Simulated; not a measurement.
## V_F in BaSnF6 (R-3), charge 0

One charge state (0) of a vacancy in BaSnF6 (R-3), run in a cell of 64 host atoms with 1 F taken out.

Main program and level: unnamed code; plane-wave PAW DFT, LDA; relaxation and single points of a defect supercell.

**1. Starting point**

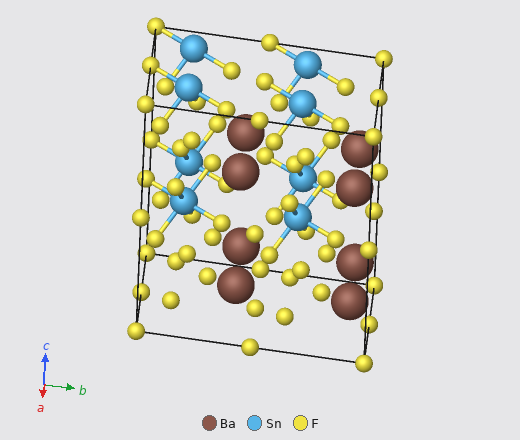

The starting structure, seen slightly off an axis (barium brown, tin blue, fluorine yellow). Bonds to atoms that aren't drawn are left out. Some periodic images of atoms are drawn too.

The cell holds 63 atoms: 8 Ba, 8 Sn and 47 F. Cell: a = 9.621 Å, b = 9.621 Å, c = 9.621 Å, α = 97.2°, β = 97.2°, γ = 97.2°. It derives from BaSnF6 (space group R-3). Nearest the centre at fractional (0.634, 0.577, 0.283): Sn50 at 1.97 Å, F51 at 2.66 Å, F55 at 2.66 Å, Ba56 at 2.72 Å, F38 at 2.72 Å, F21 at 2.72 Å, F7 at 2.77 Å, Ba49 at 2.83 Å.

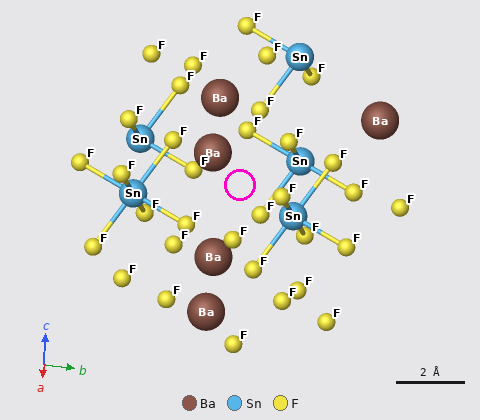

The atoms within 5 Å of the centre. A ring marks the centre wherever it is empty. Bonds to atoms that aren't drawn are left out.

The host's dielectric constants go in as inputs: (2.53, 2.53, 2.65) for the electrons alone, (8.72, 8.72, 8.58) with the ions, computed on the host (DFPT, LDA).

The cell's shortest repeat is 9.6 Å.

Spin is on, and the cell's moment is fixed at 1 μB.

**2. Relaxing the atoms, LDA**

Each atom starts 0.03 Å or so off its site in a random direction. Forces are taken at the zone centre alone. The electron count is odd, so at least one spin is unpaired; this run locks the moment at 1 μB.

Input file q0_M1.relax/input.yaml:

```yaml
crystal:
  lattice:
    - [7.21726092, 4.1668875, 4.80695195]
    - [-7.21726092, 4.1668875, 4.80695195]
    - [0.0, -8.3337751, 4.80695187]
  atoms:
    - { symbol: Ba, position: [0.0, 0.0, 0.0] }
    - { symbol: Sn, position: [0.25, 0.25, 0.25] }
    - { symbol: F, position: [0.13394895, 0.07730371, 0.28328104] }
    - { symbol: F, position: [0.28328104, 0.13394895, 0.07730371] }
    - { symbol: F, position: [0.42269629, 0.21671896, 0.36605105] }
    - { symbol: F, position: [0.21671896, 0.36605105, 0.42269629] }
    - { symbol: F, position: [0.36605105, 0.42269629, 0.21671896] }
    - { symbol: F, position: [0.07730371, 0.28328104, 0.13394895] }
    - { symbol: Ba, position: [0.0, 0.0, 0.5] }
    - { symbol: Sn, position: [0.25, 0.25, 0.75] }
    - { symbol: F, position: [0.13394895, 0.07730371, 0.78328104] }
    - { symbol: F, position: [0.28328104, 0.13394895, 0.57730371] }
    - { symbol: F, position: [0.42269629, 0.21671896, 0.86605105] }
    - { symbol: F, position: [0.21671896, 0.36605105, 0.92269629] }
    - { symbol: F, position: [0.36605105, 0.42269629, 0.71671896] }
    - { symbol: F, position: [0.07730371, 0.28328104, 0.63394895] }
    - { symbol: Ba, position: [0.0, 0.5, 0.0] }
    - { symbol: Sn, position: [0.25, 0.75, 0.25] }
    - { symbol: F, position: [0.13394895, 0.57730371, 0.28328104] }
    - { symbol: F, position: [0.28328104, 0.63394895, 0.07730371] }
    - { symbol: F, position: [0.42269629, 0.71671896, 0.36605105] }
    - { symbol: F, position: [0.21671896, 0.86605105, 0.42269629] }
    - { symbol: F, position: [0.36605105, 0.92269629, 0.21671896] }
    - { symbol: F, position: [0.07730371, 0.78328104, 0.13394895] }
    - { symbol: Ba, position: [0.0, 0.5, 0.5] }
    - { symbol: Sn, position: [0.25, 0.75, 0.75] }
    - { symbol: F, position: [0.13394895, 0.57730371, 0.78328104] }
    - { symbol: F, position: [0.28328104, 0.63394895, 0.57730371] }
    - { symbol: F, position: [0.42269629, 0.71671896, 0.86605105] }
    - { symbol: F, position: [0.21671896, 0.86605105, 0.92269629] }
    - { symbol: F, position: [0.36605105, 0.92269629, 0.71671896] }
    - { symbol: F, position: [0.07730371, 0.78328104, 0.63394895] }
    - { symbol: Ba, position: [0.5, 0.0, 0.0] }
    - { symbol: Sn, position: [0.75, 0.25, 0.25] }
    - { symbol: F, position: [0.63394895, 0.07730371, 0.28328104] }
    - { symbol: F, position: [0.78328104, 0.13394895, 0.07730371] }
    - { symbol: F, position: [0.92269629, 0.21671896, 0.36605105] }
    - { symbol: F, position: [0.71671896, 0.36605105, 0.42269629] }
    - { symbol: F, position: [0.86605105, 0.42269629, 0.21671896] }
    - { symbol: F, position: [0.57730371, 0.28328104, 0.13394895] }
    - { symbol: Ba, position: [0.5, 0.0, 0.5] }
    - { symbol: Sn, position: [0.75, 0.25, 0.75] }
    - { symbol: F, position: [0.63394895, 0.07730371, 0.78328104] }
    - { symbol: F, position: [0.78328104, 0.13394895, 0.57730371] }
    - { symbol: F, position: [0.92269629, 0.21671896, 0.86605105] }
    - { symbol: F, position: [0.71671896, 0.36605105, 0.92269629] }
    - { symbol: F, position: [0.86605105, 0.42269629, 0.71671896] }
    - { symbol: F, position: [0.57730371, 0.28328104, 0.63394895] }
    - { symbol: Ba, position: [0.5, 0.5, 0.0] }
    - { symbol: Sn, position: [0.75, 0.75, 0.25] }
    - { symbol: F, position: [0.78328104, 0.63394895, 0.07730371] }
    - { symbol: F, position: [0.92269629, 0.71671896, 0.36605105] }
    - { symbol: F, position: [0.71671896, 0.86605105, 0.42269629] }
    - { symbol: F, position: [0.86605105, 0.92269629, 0.21671896] }
    - { symbol: F, position: [0.57730371, 0.78328104, 0.13394895] }
    - { symbol: Ba, position: [0.5, 0.5, 0.5] }
    - { symbol: Sn, position: [0.75, 0.75, 0.75] }
    - { symbol: F, position: [0.63394895, 0.57730371, 0.78328104] }
    - { symbol: F, position: [0.78328104, 0.63394895, 0.57730371] }
    - { symbol: F, position: [0.92269629, 0.71671896, 0.86605105] }
    - { symbol: F, position: [0.71671896, 0.86605105, 0.92269629] }
    - { symbol: F, position: [0.86605105, 0.92269629, 0.71671896] }
    - { symbol: F, position: [0.57730371, 0.78328104, 0.63394895] }
  host:
    repeats: [2, 2, 2]
    atoms:
      - { symbol: Ba, position: [0.0, 0.0, 0.0] }
      - { symbol: Sn, position: [0.5, 0.5, 0.5] }
      # ... 6 more atoms of the perfect host
basis:
  ecutwfc: 420
  xc_grid: 2
hamiltonian:
  xc: lda
kpoints:
  mp_grid: { grid: [1, 1, 1] }
magnetization:
  spin_polarized: true
  initial_magnetization: 1
  spin_locking: { lock_magnetization: hard }
scf:
  occupations: { method: fixed }
  max_iter: 60
output:
  forces: true
  charged_corrections:
    epsilon: [2.53, 2.53, 2.65]
    static_epsilon: [8.72, 8.72, 8.58]
    defect_position: [0.635119, 0.58194, 0.284689]
relax:
  f_tol: 0.02
  max_steps: 80
  random_displacement: { amplitude: 0.03, seed: 2700 }
checkpoint:
  write: "../q0_M1.relax.run"
  compress: false
  write_wavefunctions: true
  write_every: 100000
```

Run with:

```
$ dft run input.yaml --threads 4 --pin off --max-ram 6594MiB --backend cpu --events-out ev --progress --plain --runs-dir out
```

Numbers of over 12 decimals in the logs are rounded to 6 here.

Log:

```text
[... repeated set-up lines and file paths are left out, and long positions are rounded to six places ...]
Engine: dft, aarch64-unknown-linux-gnu
Pseudopotentials: kind: paw
Pseudopotential: Ba, paw, valence charge 10, recommended cutoff 420 eV (normal), Ba.paw
Pseudopotential: Sn, paw, valence charge 14, recommended cutoff 420 eV (normal), Sn.paw
Pseudopotential: F, paw, valence charge 7, recommended cutoff 420 eV (normal), F.paw
Functional definition: SPW92
  exchange = slater_x
  correlation = pw_c
Crystal: 63 atoms, lattice volume = 867.372 Å³
Basis set: ecut = 420 eV, 16907 PW (Γ), exchange–correlation on 144×144×144 points (8 copies of the dense FFT grid, shifted against one another)
Bands: 324, of which v1, the nominal top of the filled ones, is band 261 counted from 1 (260 counted from 0)
Symmetry: 1 space group operations
k-points: 1
Non-local potential: Ba, projectors of the file, l = 0: 3, l = 1: 2, l = 2: 2, l = 3: 2
Non-local potential: Sn, projectors of the file, l = 0: 2, l = 1: 2, l = 2: 2, l = 3: 2
Non-local potential: F, projectors of the file, l = 0: 2, l = 1: 2, l = 2: 1
PAW form: soft (Blöchl's): semilocal exchange-correlation on the pseudo side does not see the compensation charge
PAW frozen core: Ba, regenerated for the run's functional, and the local potential with it (the file was generated under x = pbe(κ = 0.804, μ = 0.219515), c = pbe(β = 0.066725))
PAW frozen core: Sn, regenerated for the run's functional, and the local potential with it (the file was generated under x = pbe(κ = 0.804, μ = 0.219515), c = pbe(β = 0.066725))
PAW frozen core: F, regenerated for the run's functional, and the local potential with it (the file was generated under x = pbe(κ = 0.804, μ = 0.219515), c = pbe(β = 0.066725))
PAW one-centre angular grid: Ba, 194 points (default); XC on 64 Gauss nodes
PAW one-centre angular grid: Sn, 590 points (default); XC on 64 Gauss nodes
PAW one-centre angular grid: F, 110 points (default); XC on 64 Gauss nodes
Initial density: superposition of atomic densities (chi_scale 0.1, normalization cell, long waves kept (reshape's long-wave potential 0.20 eV rms))
Starting moments: Σ|m| = 1 μB on 63 of 63 sites
Initial wavefunctions: pseudopotential atomic-orbital guess
Functional: x = slater, c = lda
SCF iter   1: F=—  HF=-130679.726695 eV  |F-HF|=—  |Δ(HF+E_count)|=         —  Δρ=5.73e-2 (↑5.73e-2 ↓5.72e-2)  dr2=1.03e2  dr2_m=1.36e-1  M=1.000 μB ∫|m|=1.055 μB  β_m=0.30  ethr=3.10e-3  ⟨swp⟩=8.0  Hψ=2454  notcnv=0  defer=122
preconditioner: auto → Resta (q_TF=auto, 2.506 Å⁻¹)  ε∞=3.7  [insulator: Δε(μ)=2.150 eV  Ē_g=17.116 eV  n_scr=212 (ndim 8)  ℏωp=28.3 eV  f_vac=0.002  ε∞_Penn≈3.7]
spin=Collinear: Resta preconditioning applied to the charge; magnetization (m = ρ↑ − ρ↓) channel mixes plain (no charge-response kernel on spin).
SCF iter   2: F=—  HF=-130655.476785 eV  |F-HF|=—  |Δ(HF+E_count)|=    2.42e1  Δρ=2.62e-2 (↑2.60e-2 ↓2.62e-2)  dr2=3.04e1  dr2_m=7.41e-2  M=1.000 μB ∫|m|=1.046 μB  β_m=0.43  ethr=3.10e-3  ⟨swp⟩=3.5  Hψ=1204  notcnv=0  defer=120
SCF iter   3: F=—  HF=-130644.875541 eV  |F-HF|=—  |Δ(HF+E_count)|=    1.06e1  Δρ=1.00e-2 (↑9.74e-3 ↓1.00e-2)  dr2=6.41e0  dr2_m=1.17e-2  M=1.000 μB ∫|m|=1.039 μB  β_m=0.62  ethr=3.10e-3  ⟨swp⟩=3.5  Hψ=1172  notcnv=0  defer=119
SCF iter   4: F=—  HF=-130641.579767 eV  |F-HF|=—  |Δ(HF+E_count)|=    3.30e0  Δρ=2.54e-3 (↑2.52e-3 ↓2.54e-3)  dr2=2.41e-1  dr2_m=4.59e-4  M=1.000 μB ∫|m|=1.047 μB  β_m=0.79  ethr=1.23e-3  ⟨swp⟩=3.5  Hψ=1243  notcnv=0  defer=120
SCF iter   5: F=—  HF=-130641.531674 eV  |F-HF|=—  |Δ(HF+E_count)|=   4.81e-2  Δρ=1.63e-3 (↑1.63e-3 ↓1.63e-3)  dr2=5.96e-2  dr2_m=5.62e-5  M=1.000 μB ∫|m|=1.047 μB  β_m=0.72  ethr=4.62e-5  ⟨swp⟩=3.5  Hψ=963  notcnv=0  defer=123
SCF iter   6: F=—  HF=-130641.517700 eV  |F-HF|=—  |Δ(HF+E_count)|=   1.40e-2  Δρ=5.04e-4 (↑4.93e-4 ↓5.04e-4)  dr2=5.93e-3  dr2_m=4.06e-6  M=1.000 μB ∫|m|=1.047 μB  β_m=0.69  ethr=1.14e-5  ⟨swp⟩=4.0  Hψ=1129  notcnv=0  defer=123
SCF iter   7: F=—  HF=-130641.518220 eV  |F-HF|=—  |Δ(HF+E_count)|=   5.20e-4  Δρ=9.53e-5 (↑9.51e-5 ↓9.53e-5)  dr2=2.74e-4  dr2_m=6.19e-7  M=1.000 μB ∫|m|=1.047 μB  β_m=0.80  ethr=1.14e-6  ⟨swp⟩=2.0  Hψ=1054  notcnv=0  defer=123
SCF iter   8: F=—  HF=-130641.518308 eV  |F-HF|=—  |Δ(HF+E_count)|=   8.84e-5  Δρ=7.24e-5 (↑7.04e-5 ↓7.24e-5)  dr2=1.03e-4  dr2_m=1.30e-7  M=1.000 μB ∫|m|=1.047 μB  β_m=0.66  ethr=5.26e-8  ⟨swp⟩=2.5  Hψ=1019  notcnv=0  defer=123
SCF iter   9: F=-130641.518287 eV  HF=-130641.518286 eV  |F-HF|=3.61e-7  |Δ(HF+E_count)|=   2.17e-5  Δρ=1.12e-5 (↑1.09e-5 ↓1.12e-5)  dr2=3.44e-6  dr2_m=9.29e-9  M=1.000 μB ∫|m|=1.047 μB  ethr=1.92e-9  ⟨swp⟩=3.5  Hψ=2695  notcnv=0
SCF 1 converged in 9 iterations: F = -130641.518287 eV  dr2 = 3.44e-6
  greatest PAW one-centre occupation: 0.999 electrons in one spin orbital (limit 2), on the Sn atom at site 49 (counted from 0), in its partial waves of l = 2
relax step   1: F+E_penalty+E_count = -130641.51828663 eV  Δ(F+E_penalty+E_count) = +0.000e0 eV  max|allowed force component| = 1.720e0 eV/Å  Δτ_max = 0.0000 Å  (9 SCF iters, dr2 threshold 1.00e-5 eV, accepted)
[... the SCF cycles and remarks between the steps are left out from here to the last step ...]
relax step   2: F+E_penalty+E_count = -130642.01408277 eV  Δ(F+E_penalty+E_count) = -4.958e-1 eV  max|allowed force component| = 7.571e-1 eV/Å  Δτ_max = 0.1909 Å  (6 SCF iters, dr2 threshold 1.00e-4 eV, accepted)
relax step   3: F+E_penalty+E_count = -130642.20827953 eV  Δ(F+E_penalty+E_count) = -1.942e-1 eV  max|allowed force component| = 4.662e-1 eV/Å  Δτ_max = 0.1400 Å  (7 SCF iters, dr2 threshold 3.58e-5 eV, accepted)
relax step   4: F+E_penalty+E_count = -130642.25349901 eV  Δ(F+E_penalty+E_count) = -4.522e-2 eV  max|allowed force component| = 9.574e-2 eV/Å  Δτ_max = 0.0513 Å  (5 SCF iters, dr2 threshold 4.21e-5 eV, accepted)
relax step   5: F+E_penalty+E_count = -130642.25810618 eV  Δ(F+E_penalty+E_count) = -4.607e-3 eV  max|allowed force component| = 2.183e-2 eV/Å  Δτ_max = 0.0241 Å  (7 SCF iters, dr2 threshold 5.73e-7 eV, accepted)
SCF iter   1: F=—  HF=-130642.258009 eV  |F-HF|=—  |Δ(HF+E_count)|=         —  Δρ=4.84e-4 (↑4.01e-4 ↓4.84e-4)  dr2=3.15e-3  dr2_m=1.04e-4  M=1.000 μB ∫|m|=1.062 μB  β_m=0.30  ethr=4.12e-6  ⟨swp⟩=5.0  Hψ=1603  notcnv=0  defer=123
SCF iter   2: F=—  HF=-130642.257287 eV  |F-HF|=—  |Δ(HF+E_count)|=   7.22e-4  Δρ=3.20e-4 (↑2.62e-4 ↓3.20e-4)  dr2=1.28e-3  dr2_m=5.14e-5  M=1.000 μB ∫|m|=1.062 μB  β_m=0.55  ethr=6.05e-7  ⟨swp⟩=2.0  Hψ=1126  notcnv=0  defer=121
SCF iter   3: F=—  HF=-130642.256858 eV  |F-HF|=—  |Δ(HF+E_count)|=   4.29e-4  Δρ=4.79e-5 (↑4.03e-5 ↓4.79e-5)  dr2=3.44e-5  dr2_m=1.38e-6  M=1.000 μB ∫|m|=1.062 μB  β_m=0.59  ethr=2.45e-7  ⟨swp⟩=2.0  Hψ=1040  notcnv=0  defer=112
SCF iter   4: F=—  HF=-130642.258431 eV  |F-HF|=—  |Δ(HF+E_count)|=   1.57e-3  Δρ=1.95e-5 (↑1.73e-5 ↓1.95e-5)  dr2=7.14e-6  dr2_m=1.73e-7  M=1.000 μB ∫|m|=1.062 μB  β_m=0.64  ethr=6.60e-9  ⟨swp⟩=2.0  Hψ=987  notcnv=0  defer=112
SCF iter   5: F=—  HF=-130642.258430 eV  |F-HF|=—  |Δ(HF+E_count)|=   6.91e-7  Δρ=3.87e-6 (↑3.87e-6 ↓3.72e-6)  dr2=5.94e-7  dr2_m=3.05e-9  M=1.000 μB ∫|m|=1.062 μB  β_m=0.74  ethr=1.37e-9  ⟨swp⟩=2.0  Hψ=987  notcnv=0  defer=112
iter 6 did not close the SCF: its close was put off for a magnetic moment that had not settled (scf_convergence_deferred on its scf_iter line)
SCF iter   6: F=-130642.258430 eV  HF=-130642.258430 eV  |F-HF|=5.48e-8  |Δ(HF+E_count)|=   1.19e-7  Δρ=2.13e-6 (↑1.78e-6 ↓2.13e-6)  dr2=8.85e-8  dr2_m=8.57e-10  M=1.000 μB ∫|m|=1.062 μB  β_m=0.71  ethr=1.92e-11  ⟨swp⟩=5.0  Hψ=2353  notcnv=0
SCF iter   7: F=-130642.258430 eV  HF=-130642.258430 eV  |F-HF|=7.92e-9  |Δ(HF+E_count)|=   9.21e-9  Δρ=9.21e-7 (↑8.92e-7 ↓9.21e-7)  dr2=1.84e-8  dr2_m=1.50e-10  M=1.000 μB ∫|m|=1.062 μB  ethr=1.70e-11  ⟨swp⟩=2.0  Hψ=1913  notcnv=0
SCF 6 converged in 7 iterations: F = -130642.258430 eV  dr2 = 1.84e-8
relax step   6: F+E_penalty+E_count = -130642.25843025 eV  Δ(F+E_penalty+E_count) = -3.241e-4 eV  max|allowed force component| = 9.029e-3 eV/Å  Δτ_max = 0.0110 Å  (7 SCF iters, accepted)
NSCF: frozen V_eff on 1 k-points
the band table was solved once a step of the walk had ended and its energy, with any forces and stress, was formed, with the checks that follow a solve (2893 applications of the Hamiltonian). They found nothing against the state; [...]
SCF converged after 7 iterations
Stability checked in part: among states of this total moment the steps that led to this state did not find it unstable. No probe was made; neither looks for a lower state of another moment (fixed_total_moment; see scf.lower_state_search)
Magnetization: 1.0000 μB (261.0000 up, 260.0000 down)
Absolute magnetization: 1.0360 μB (∫|ρ↑−ρ↓|, with the PAW one-centre terms)
Spin contamination: 0.0007 ħ² per cell (⟨S²⟩ above its minimum at these occupations)
Per-site moments (μB) at R_I (Å): [(0.000165073, 1.115435), (0.000330556, 0.808763), (6.461164937606954e-5, 0.814391), [... 60 left out ...]
Free energy (F): -130642.258430 eV
Harris-Foulkes:  -130642.258430 eV  (|F-HF|=7.92e-9)
Internal energy: -130642.258430 eV  (E = F + TS)
E sigma→0 (E₀):  -130642.258430 eV
Fermi energy:    7.236257 (↑ 7.236257, ↓ 3.973447) eV
--- Per-component energies (eV) ---
  E_band       = -2483.428960
  E_kinetic    = 12533.175870
  E_local      = -37926.957147  (includes V_loc(G=0)·N_el)
  E_nonlocal   = 3842.789673
  E_hartree    = 16063.372074
  E_xc         = -8011.582842
  E_vxc        = -6601.801625  (∫ρ·V_xc dr)
  E_paw        = -81335.121961  (= ΣΔE_a)
  E_vpaw       = -6457.474182  (= ΣTr[D̂ρ^β])
  E_aug_tail   = 0.094778  (compensation charges beyond the density's cutoff)
  E_ewald      = -35819.011015
  E_core_change = 10.982141  (= ΣΔE_core)
  E_smearing   = -0.000000  (= −TS)
  E_closure    = 0.000000  (closes the sum)
  Σ components = -130642.258430   (vs F -130642.258430, Δ=0.00e0)
--- Forces (eV/Å), atoms counted from 1 ---
  atom   1  Ba     0.00157516    -0.00233296     0.00004683
  atom   2  Sn    -0.00019126     0.00012563     0.00250896
  [... 4 atoms left out ...]
  atom   7  F      0.00142834     0.00144568    -0.00058582
  [... 13 atoms left out ...]
  atom  21  F     -0.00056217    -0.00070667    -0.00078470
  [... 16 atoms left out ...]
  atom  38  F      0.00137000     0.00017998     0.00011892
  [... 10 atoms left out ...]
  atom  49  Ba    -0.00070450     0.00003793     0.00088133
  atom  50  Sn     0.00067685     0.00875987    -0.00245026
  atom  51  F      0.00430129     0.00283390    -0.00464544
  atom  52  F      0.00430853     0.00045874    -0.00076677
  atom  53  F      0.00188037    -0.00058061     0.00269087
  [... 1 atom left out ...]
  atom  55  F     -0.00101417     0.00035834    -0.00466410
  atom  56  Ba    -0.00044452     0.00342410     0.00045486
  [... 7 atoms left out ...]
  max |Σ_I F_I| component: 3.62e-5 eV/Å
--- Band table (eV) ---
  k-point 0 ↑: bands = ["-18.9039", "-18.8021", "-18.7557", "-18.7426", [... 316 left out ...] "15.6112", "15.6970", "15.7206", "15.7961"]
  k-point 0 ↓: bands = ["-18.9018", "-18.8002", "-18.7538", "-18.7413", [... 316 left out ...] "15.6350", "15.7283", "15.7559", "15.8020"]
--- Relaxed structure (6 steps of the walk, 6 accepted, 0 SCFs on fresh bases) ---
  F+E_penalty+E_count = -130642.25843025 eV   max|allowed force component| = 9.029e-3 eV/Å
  atoms:
    - { symbol: Ba, position: [-0.002686, -0.003348, 0.003934] }
    - { symbol: Sn, position: [0.251693, 0.252097, 0.248602] }
    [... 4 atoms left out ...]
    - { symbol: F, position: [0.373497, 0.424184, 0.219387] }
    [... 13 atoms left out ...]
    - { symbol: F, position: [0.429755, 0.706726, 0.359891] }
    [... 16 atoms left out ...]
    - { symbol: F, position: [0.708608, 0.380557, 0.411407] }
    [... 10 atoms left out ...]
    - { symbol: Ba, position: [0.497851, 0.500938, -0.010823] }
    - { symbol: Sn, position: [0.744954, 0.739754, 0.259042] }
    - { symbol: F, position: [0.776062, 0.623682, 0.075424] }
    - { symbol: F, position: [0.934669, 0.721464, 0.371768] }
    - { symbol: F, position: [0.721466, 0.878714, 0.430013] }
    [... 1 atom left out ...]
    - { symbol: F, position: [0.569910, 0.773984, 0.130890] }
    - { symbol: Ba, position: [0.492412, 0.496263, 0.509308] }
    [... 7 atoms left out ...]
```

Elapsed: 82 s, on 4 threads of Arm Neoverse V1, shared host; peak memory 1.9 GiB.

(Continued in part 2 of 2.)

[Logs are printed without paths, hosts, clocks, repeated set-up lines and the standing remarks that a program may print on its own settings, such as how far it seeks lower states.]

[Hosts, paths, dates, database ids (printed as entryN), source tags and the programs' standing remarks are cut or masked in the printed files.]

[A defect's name tells the site on which it was built; relaxed atoms can leave that site.]

[For some hosts the program warned that the k-mesh of the response run may be too coarse for force constants and the static dielectric constant; such warnings are not shown here.]
